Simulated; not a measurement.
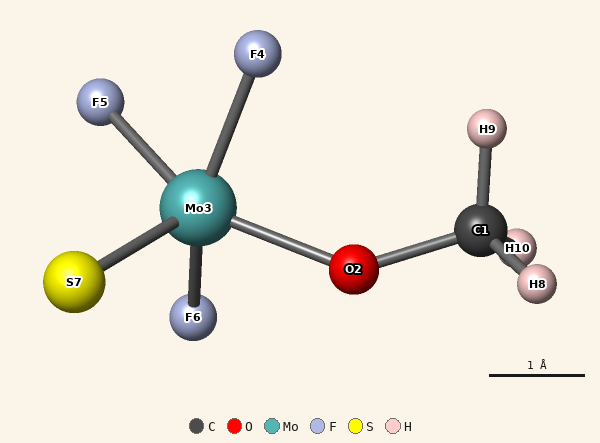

The input geometry (ball-and-stick view, seen at a tilt; atoms are numbered from 1 in the order of the input). Sticks mark near contacts. Bond lengths as drawn: C–H 1.09 Å, C–O 1.40 Å, F–Mo 1.84 to 1.86 Å, Mo–O 1.83 Å and Mo–S 2.08 Å.

## Molecular dynamics of CH3F3MoOS (part 1 of 2)

The run: molecular dynamics of CH3F3MoOS. Method and program: RKS r2SCAN/def2-SVP.

The geometry comes from this level: PBE0-D4/def2-TZVP. Figures and captions count atoms from 1; the log counts them from 0 in places.

What the program printed
```
Functional definition: r2SCAN
  name "r2SCAN"
  cite "Furness, Kaplan, Ning, Perdew & Sun, J. Phys. Chem. Lett. 11, 8208 (2020) doi:10.1021/acs.jpclett.0c02405"
  cite "Furness, Kaplan, Ning, Perdew & Sun, J. Phys. Chem. Lett. 11, 9248 (2020) doi:10.1021/acs.jpclett.0c03077"
  parent r2scan
  parameter k0 = 0.174
  parameter k1 = 0.065
  parameter a1 = 4.9479
  exchange = r2scan_x(k0 = k0, k1 = k1, a1 = a1)
  correlation = r2scan_c
1427 factors; their error is unknown
mean field evaluation 1: about -23953.3785 eV, gradient 7.5e1 eV
mean field evaluation 2: about -23778.1738 eV, gradient 2.8e2 eV
mean field evaluation 4: about -23960.6385 eV, gradient 3.9e1 eV
mean field evaluation 8: about -23963.7957 eV, gradient 2.0e0 eV
mean field evaluation 16: about -23963.7372 eV, gradient 2.3e-3 eV
mean field -23963.73724541 eV, -880.6511005644 hartree, gradient 1.2e-5 eV, S^2 0.000000; 0 other end points of the search recorded, 0 dependent functions left out
the calculation of the forces begins
reference -23963.73727060 eV, -880.6511014901 hartree; 37, 37 occupied and 97, 97 virtual orbitals, 1427 factors
md step     0: t =     0.00 fs  T =   500.0 K  F+E_penalty+E_count = -23963.73724541 eV  E_kin = 0.517040 eV  conserved = -23963.22020542 eV  (35 SCF iters)
these checks for a lower state are left out or cut short: starts, cluster_reference, orbital_swaps, neighbouring_geometries, increment
1427 factors; their error is unknown
mean field -23963.73275422 eV, -880.6509355160 hartree, gradient 5.6e-6 eV, S^2 0.000000; 0 other end points of the search recorded, 0 dependent functions left out
the calculation of the forces begins
reference -23963.73277941 eV, -880.6509364419 hartree; 37, 37 occupied and 97, 97 virtual orbitals, 1427 factors
md step     1: t =     1.00 fs  T =   496.5 K  F+E_penalty+E_count = -23963.73275422 eV  E_kin = 0.513374 eV  conserved = -23963.21937990 eV  (37 SCF iters)
[... from here on the SCF iterations and repeated set-up lines of each step are left out, up to the last step ...]
md step     2: t =     2.00 fs  T =   475.9 K  F+E_penalty+E_count = -23963.71019561 eV  E_kin = 0.492165 eV  conserved = -23963.21803176 eV  (37 SCF iters)
md step     3: t =     3.00 fs  T =   456.3 K  F+E_penalty+E_count = -23963.68946511 eV  E_kin = 0.471869 eV  conserved = -23963.21760290 eV  (37 SCF iters)
md step     4: t =     4.00 fs  T =   444.6 K  F+E_penalty+E_count = -23963.67770396 eV  E_kin = 0.459721 eV  conserved = -23963.21800308 eV  (38 SCF iters)
md step     5: t =     5.00 fs  T =   435.7 K  F+E_penalty+E_count = -23963.66906575 eV  E_kin = 0.450542 eV  conserved = -23963.21856775 eV  (38 SCF iters)
md step     6: t =     6.00 fs  T =   421.9 K  F+E_penalty+E_count = -23963.65494489 eV  E_kin = 0.436322 eV  conserved = -23963.21870085 eV  (39 SCF iters)
md step     7: t =     7.00 fs  T =   402.6 K  F+E_penalty+E_count = -23963.63416847 eV  E_kin = 0.416372 eV  conserved = -23963.21792092 eV  (40 SCF iters)
md step     8: t =     8.00 fs  T =   389.1 K  F+E_penalty+E_count = -23963.61908377 eV  E_kin = 0.402314 eV  conserved = -23963.21695457 eV  (41 SCF iters)
md step     9: t =     9.00 fs  T =   392.4 K  F+E_penalty+E_count = -23963.62309691 eV  E_kin = 0.405752 eV  conserved = -23963.21760631 eV  (41 SCF iters)
md step    10: t =    10.00 fs  T =   403.6 K  F+E_penalty+E_count = -23963.63634040 eV  E_kin = 0.417365 eV  conserved = -23963.21933338 eV  (40 SCF iters)
md step    11: t =    11.00 fs  T =   401.2 K  F+E_penalty+E_count = -23963.63410006 eV  E_kin = 0.414914 eV  conserved = -23963.21965775 eV  (39 SCF iters)
md step    12: t =    12.00 fs  T =   380.0 K  F+E_penalty+E_count = -23963.61079371 eV  E_kin = 0.392916 eV  conserved = -23963.21847679 eV  (40 SCF iters)
md step    13: t =    13.00 fs  T =   353.7 K  F+E_penalty+E_count = -23963.58271470 eV  E_kin = 0.365781 eV  conserved = -23963.21766961 eV  (40 SCF iters)
md step    14: t =    14.00 fs  T =   333.7 K  F+E_penalty+E_count = -23963.56212616 eV  E_kin = 0.345076 eV  conserved = -23963.21793591 eV  (40 SCF iters)
md step    15: t =    15.00 fs  T =   317.5 K  F+E_penalty+E_count = -23963.54580636 eV  E_kin = 0.328339 eV  conserved = -23963.21851773 eV  (40 SCF iters)
md step    16: t =    16.00 fs  T =   297.3 K  F+E_penalty+E_count = -23963.52496265 eV  E_kin = 0.307446 eV  conserved = -23963.21874597 eV  (40 SCF iters)
md step    17: t =    17.00 fs  T =   270.2 K  F+E_penalty+E_count = -23963.49625742 eV  E_kin = 0.279390 eV  conserved = -23963.21828552 eV  (39 SCF iters)
md step    18: t =    18.00 fs  T =   243.5 K  F+E_penalty+E_count = -23963.46739950 eV  E_kin = 0.251778 eV  conserved = -23963.21723489 eV  (39 SCF iters)
md step    19: t =    19.00 fs  T =   231.0 K  F+E_penalty+E_count = -23963.45392893 eV  E_kin = 0.238852 eV  conserved = -23963.21689660 eV  (41 SCF iters)
md step    20: t =    20.00 fs  T =   235.9 K  F+E_penalty+E_count = -23963.46002771 eV  E_kin = 0.243924 eV  conserved = -23963.21815301 eV  (39 SCF iters)
md step    21: t =    21.00 fs  T =   242.7 K  F+E_penalty+E_count = -23963.46788593 eV  E_kin = 0.250970 eV  conserved = -23963.21922640 eV  (41 SCF iters)
md step    22: t =    22.00 fs  T =   238.4 K  F+E_penalty+E_count = -23963.46240843 eV  E_kin = 0.246477 eV  conserved = -23963.21853143 eV  (40 SCF iters)
md step    23: t =    23.00 fs  T =   230.8 K  F+E_penalty+E_count = -23963.45308205 eV  E_kin = 0.238652 eV  conserved = -23963.21733797 eV  (39 SCF iters)
md step    24: t =    24.00 fs  T =   234.8 K  F+E_penalty+E_count = -23963.45697134 eV  E_kin = 0.242844 eV  conserved = -23963.21736803 eV  (39 SCF iters)
md step    25: t =    25.00 fs  T =   250.9 K  F+E_penalty+E_count = -23963.47411427 eV  E_kin = 0.259412 eV  conserved = -23963.21831687 eV  (40 SCF iters)
md step    26: t =    26.00 fs  T =   266.5 K  F+E_penalty+E_count = -23963.49049317 eV  E_kin = 0.275538 eV  conserved = -23963.21899660 eV  (41 SCF iters)
md step    27: t =    27.00 fs  T =   271.7 K  F+E_penalty+E_count = -23963.49537463 eV  E_kin = 0.280998 eV  conserved = -23963.21888844 eV  (40 SCF iters)
md step    28: t =    28.00 fs  T =   268.3 K  F+E_penalty+E_count = -23963.49051596 eV  E_kin = 0.277493 eV  conserved = -23963.21803404 eV  (39 SCF iters)
md step    29: t =    29.00 fs  T =   268.2 K  F+E_penalty+E_count = -23963.48905400 eV  E_kin = 0.277340 eV  conserved = -23963.21724785 eV  (40 SCF iters)
md step    30: t =    30.00 fs  T =   280.7 K  F+E_penalty+E_count = -23963.50200804 eV  E_kin = 0.290276 eV  conserved = -23963.21782914 eV  (39 SCF iters)
md step    31: t =    31.00 fs  T =   297.8 K  F+E_penalty+E_count = -23963.52048696 eV  E_kin = 0.307966 eV  conserved = -23963.21923913 eV  (39 SCF iters)
md step    32: t =    32.00 fs  T =   302.0 K  F+E_penalty+E_count = -23963.52423991 eV  E_kin = 0.312253 eV  conserved = -23963.21937651 eV  (39 SCF iters)
md step    33: t =    33.00 fs  T =   290.8 K  F+E_penalty+E_count = -23963.51070296 eV  E_kin = 0.300706 eV  conserved = -23963.21807587 eV  (39 SCF iters)
md step    34: t =    34.00 fs  T =   279.7 K  F+E_penalty+E_count = -23963.49777129 eV  E_kin = 0.289259 eV  conserved = -23963.21728236 eV  (39 SCF iters)
md step    35: t =    35.00 fs  T =   279.1 K  F+E_penalty+E_count = -23963.49700078 eV  E_kin = 0.288597 eV  conserved = -23963.21787761 eV  (38 SCF iters)
md step    36: t =    36.00 fs  T =   282.3 K  F+E_penalty+E_count = -23963.50039015 eV  E_kin = 0.291877 eV  conserved = -23963.21872312 eV  (39 SCF iters)
md step    37: t =    37.00 fs  T =   278.2 K  F+E_penalty+E_count = -23963.49545585 eV  E_kin = 0.287655 eV  conserved = -23963.21877280 eV  (37 SCF iters)
md step    38: t =    38.00 fs  T =   265.9 K  F+E_penalty+E_count = -23963.48126600 eV  E_kin = 0.275002 eV  conserved = -23963.21800276 eV  (39 SCF iters)
md step    39: t =    39.00 fs  T =   256.5 K  F+E_penalty+E_count = -23963.46973151 eV  E_kin = 0.265209 eV  conserved = -23963.21702645 eV  (38 SCF iters)
md step    40: t =    40.00 fs  T =   262.7 K  F+E_penalty+E_count = -23963.47532979 eV  E_kin = 0.271602 eV  conserved = -23963.21702023 eV  (38 SCF iters)
md step    41: t =    41.00 fs  T =   283.6 K  F+E_penalty+E_count = -23963.49751214 eV  E_kin = 0.293239 eV  conserved = -23963.21842511 eV  (38 SCF iters)
md step    42: t =    42.00 fs  T =   301.2 K  F+E_penalty+E_count = -23963.51588059 eV  E_kin = 0.311424 eV  conserved = -23963.21955858 eV  (38 SCF iters)
md step    43: t =    43.00 fs  T =   301.4 K  F+E_penalty+E_count = -23963.51441509 eV  E_kin = 0.311650 eV  conserved = -23963.21887471 eV  (38 SCF iters)
md step    44: t =    44.00 fs  T =   292.3 K  F+E_penalty+E_count = -23963.50270162 eV  E_kin = 0.302258 eV  conserved = -23963.21757436 eV  (38 SCF iters)
md step    45: t =    45.00 fs  T =   289.7 K  F+E_penalty+E_count = -23963.49908206 eV  E_kin = 0.299537 eV  conserved = -23963.21770615 eV  (36 SCF iters)
md step    46: t =    46.00 fs  T =   292.4 K  F+E_penalty+E_count = -23963.50203625 eV  E_kin = 0.302342 eV  conserved = -23963.21891397 eV  (38 SCF iters)
md step    47: t =    47.00 fs  T =   285.3 K  F+E_penalty+E_count = -23963.49414904 eV  E_kin = 0.294983 eV  conserved = -23963.21946646 eV  (38 SCF iters)
md step    48: t =    48.00 fs  T =   260.4 K  F+E_penalty+E_count = -23963.46668472 eV  E_kin = 0.269250 eV  conserved = -23963.21878448 eV  (38 SCF iters)
md step    49: t =    49.00 fs  T =   226.9 K  F+E_penalty+E_count = -23963.42970937 eV  E_kin = 0.234607 eV  conserved = -23963.21741644 eV  (37 SCF iters)
these checks for a lower state are left out or cut short: starts, cluster_reference, orbital_swaps, neighbouring_geometries, increment
1427 factors; their error is unknown
mean field evaluation 416: about -23963.4728 eV, gradient 4.1e-3 eV
mean field -23963.40405525 eV, -880.6388560518 hartree, gradient 2.4e-5 eV, S^2 0.000000; 0 other end points of the search recorded, 0 dependent functions left out
the calculation of the forces begins
reference -23963.40408041 eV, -880.6388569765 hartree; 37, 37 occupied and 97, 97 virtual orbitals, 1427 factors
1427 factors; their error is unknown
mean field -23963.40405525 eV, -880.6388560518 hartree, gradient 2.4e-5 eV, S^2 0.000000; 1 other end points of the search recorded, 0 dependent functions left out
the calculation of the forces begins
reference -23963.40408041 eV, -880.6388569765 hartree; 37, 37 occupied and 97, 97 virtual orbitals, 1427 factors
md step    50: t =    50.00 fs  T =   203.8 K  F+E_penalty+E_count = -23963.40405525 eV  E_kin = 0.210774 eV  conserved = -23963.21647531 eV  (36 SCF iters)
```

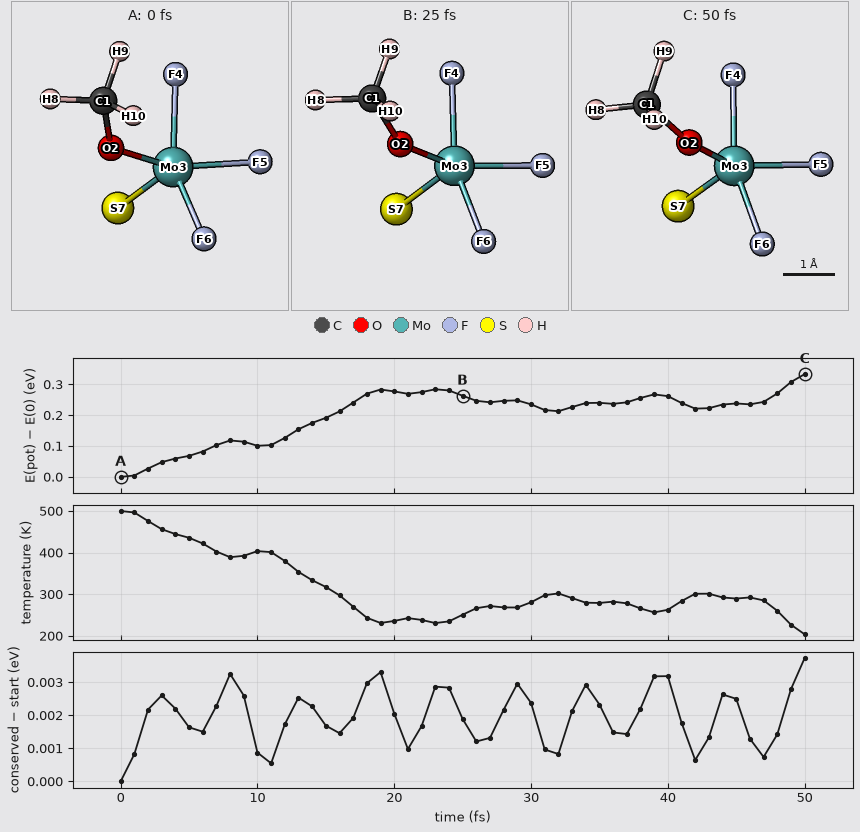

Frames of the molecular dynamics (ball-and-stick, seen at an oblique angle) above the curves, on which the letters mark them. The trajectory kept here has 51 frames over 50 fs. The temperature starts at 500 K, ranges from 204 to 500 K and averages 275 K over the second half. The potential energy ends 0.333 eV above its first value. The conserved quantity stays within 0.0037 eV. After an unweighted best fit of the last frame on the first, the root-mean-square displacement is 0.33 Å, and O2 has moved furthest (0.63 Å).

```
Total energy: -23963.40408041 eV, -880.6388569765 hartree
Atom 0 at     0.614001    -1.766292     0.136060 Å, force    -1.958768    -0.055457    -0.469728 eV/Å
Atom 1 at     0.314728    -0.411961     0.323004 Å, force     1.068533    -0.781816     0.575673 eV/Å
Atom 2 at    -0.142267     1.254705    -0.115524 Å, force    -1.786451     0.942049     0.575209 eV/Å
Atom 3 at    -1.023855     0.528332    -1.596079 Å, force    -0.168954    -0.124244    -0.035591 eV/Å
Atom 4 at    -1.606343     2.381147    -0.023295 Å, force    -0.299660     0.010616    -0.023995 eV/Å
Atom 5 at     0.129267     1.778013     1.644250 Å, force    -0.100831    -0.004229     0.289262 eV/Å
Atom 6 at     1.299327     2.375932    -1.048617 Å, force     1.554394     0.486709    -0.870713 eV/Å
Atom 7 at     1.553452    -1.847696    -0.384013 Å, force     0.883073    -0.239655    -0.137462 eV/Å
Atom 8 at    -0.209282    -2.087339    -0.580650 Å, force     0.786386    -0.435835     0.806073 eV/Å
Atom 9 at     0.584937    -2.297290     1.122185 Å, force     0.022277     0.201861    -0.708728 eV/Å
Dipole moment:     0.390283    -0.841572     0.006256 e Å
```

Trajectory as extended XYZ (Å, eV, eV/Å), 21 of the 51 frames kept, from step=0 to step=50
```
10
Properties=species:S:1:pos:R:3:forces:R:3 step=0 time_fs=0.0 energy=-23963.73725 temperature=500.0
C     0.2945   -1.6865    0.2094    0.1169   0.1434   0.0094
O     0.6870   -0.3442    0.1318    0.2009  -0.3422   0.0540
Mo   -0.1191    1.2742   -0.1223   -0.4159   0.0058   0.1720
F    -1.0781    0.4045   -1.4625   -0.0936  -0.1380  -0.1545
F    -1.6328    2.3247   -0.0549   -0.2332   0.1837   0.0160
F     0.0208    1.6371    1.6848    0.0212   0.0558   0.2451
S     1.3181    2.4402   -1.0612    0.5140   0.4352  -0.3451
H     1.1704   -2.3134    0.0328    0.2394  -0.2080  -0.0473
H    -0.4635   -1.8850   -0.5552   -0.2285  -0.0508  -0.2352
H    -0.1142   -1.9026    1.2004   -0.1212  -0.0848   0.2857
10
Properties=species:S:1:pos:R:3:forces:R:3 step=2 time_fs=2.0 energy=-23963.71020 temperature=475.9
C     0.3010   -1.7070    0.2027    1.7100  -0.2293   0.3572
O     0.6732   -0.3609    0.1483    0.0285   0.3558  -0.2752
Mo   -0.1211    1.2746   -0.1228   -0.3910  -0.1177   0.1485
F    -1.0750    0.4022   -1.4729   -0.0194  -0.0069   0.0001
F    -1.6393    2.3360   -0.0462    0.0413  -0.0345  -0.0611
F     0.0250    1.6444    1.6852    0.0221   0.0314   0.1300
S     1.3238    2.4462   -1.0649    0.2915   0.2132  -0.1892
H     1.2427   -2.3089    0.0154   -0.9274   0.3116   0.1559
H    -0.4478   -1.9248   -0.5479   -0.5307  -0.1240  -0.4896
H    -0.0637   -1.8975    1.2147   -0.2249  -0.3996   0.2234
10
Properties=species:S:1:pos:R:3:forces:R:3 step=5 time_fs=5.0 energy=-23963.66907 temperature=435.7
C     0.3202   -1.7391    0.1951    0.8294  -0.1672   0.5953
O     0.6524   -0.3840    0.1716   -0.1769   1.0959  -0.6316
Mo   -0.1244    1.2751   -0.1234   -0.3485  -0.2302   0.1105
F    -1.0704    0.3989   -1.4883    0.0878   0.1793   0.2242
F    -1.6489    2.3527   -0.0334    0.4086  -0.3302  -0.1678
F     0.0312    1.6553    1.6864    0.0192  -0.0112  -0.0509
S     1.3329    2.4556   -1.0708   -0.0517  -0.1194   0.0444
H     1.2853   -2.2824   -0.0001   -0.8039   0.0089   0.0679
H    -0.4548   -1.9909   -0.5640    0.1907   0.1359   0.2859
H    -0.0031   -1.9197    1.2449   -0.1546  -0.5620  -0.4779
10
Properties=species:S:1:pos:R:3:forces:R:3 step=8 time_fs=8.0 energy=-23963.61908 temperature=389.1
C     0.3448   -1.7718    0.1918   -1.1248   0.6792   0.6995
O     0.6307   -0.4013    0.1916   -0.2970   1.3078  -0.6990
Mo   -0.1280    1.2755   -0.1240   -0.2801  -0.2487   0.0733
F    -1.0654    0.3964   -1.5028    0.1611   0.3417   0.4023
F    -1.6565    2.3679   -0.0213    0.6903  -0.5669  -0.2565
F     0.0375    1.6661    1.6873    0.0090  -0.0498  -0.2154
S     1.3419    2.4647   -1.0765   -0.3754  -0.4253   0.2548
H     1.2716   -2.2600   -0.0125    0.9169  -0.8592  -0.3547
H    -0.4490   -2.0462   -0.5600    0.4829   0.2983   0.5240
H     0.0433   -1.9887    1.2396   -0.1828  -0.4770  -0.4281
```

The run behind this (10 atoms in its input) took 3.2 min of wall time on 4 threads of Arm Neoverse V2. Command: `dft run in.yaml --threads 4 --pin off --events-out ev --progress --plain --max-ram 11315MiB`. The host was shared, so the time is rough. The program was a development build.
